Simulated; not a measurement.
# LuF₃: Seebeck coefficient of holes by LDA and r²SCAN

LuF₃, trigonal, space group P3̄m1 (No. 164), with a = 3.799 Å and c = 4.211 Å. The same cell, computed in the unnamed code with LDA and r²SCAN; rigid bands, constant relaxation time.

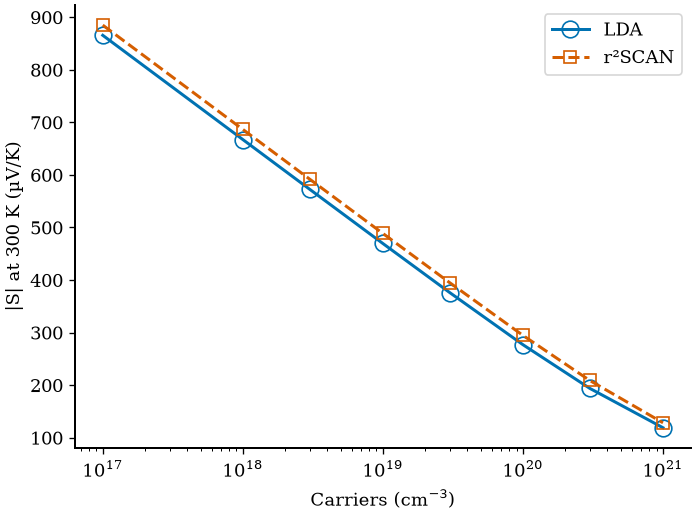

| functional | gap (eV) | |S| at 10²⁰ cm⁻³ (µV/K) |
| --- | --- | --- |
| LDA | 6.44 | 277 |
| r²SCAN | 7.24 | 295 |

At 10²⁰ cm⁻³ the functionals agree on |S| of holes to within 19 µV/K. A crystal with so wide a gap can hardly be doped like this; the curves show what its bands alone would give. The run says nothing on whether this crystal structure is the stable one.

Measured cost of this study's runs, whether or not they are used above (unnamed code, LuF3, 4 atoms), all on 2 threads of Arm Neoverse V2, shared host:

| run | level | k-mesh | cutoff | dense mesh | runs | wall time |
| --- | --- | --- | --- | --- | --- | --- |
| SCF | LDA | 6×6×4 | 420 eV | – | 1 | 1.2 s |
| cell relaxation | LDA | 9×9×6 | 420 eV | – | 2 | 6.2 to 16 s each |
| SCF, dense-mesh levels and bands, from a saved state | LDA | 9×9×6 | 420 eV | 18×18×12 | 1 | 13 s |
| SCF and states at listed k-points, from a saved state | LDA | 9×9×6 | 420 eV | – | 1 | 7.4 s |
| SCF | r2SCAN | 9×9×6 | 500 eV | – | 1 | 5.8 s |
| SCF, dense-mesh levels and bands, from a saved state | r2SCAN | 9×9×6 | 500 eV | 18×18×12 | 1 | 20 s |
| SCF and states at listed k-points, from a saved state | r2SCAN | 9×9×6 | 500 eV | – | 1 | 12 s |
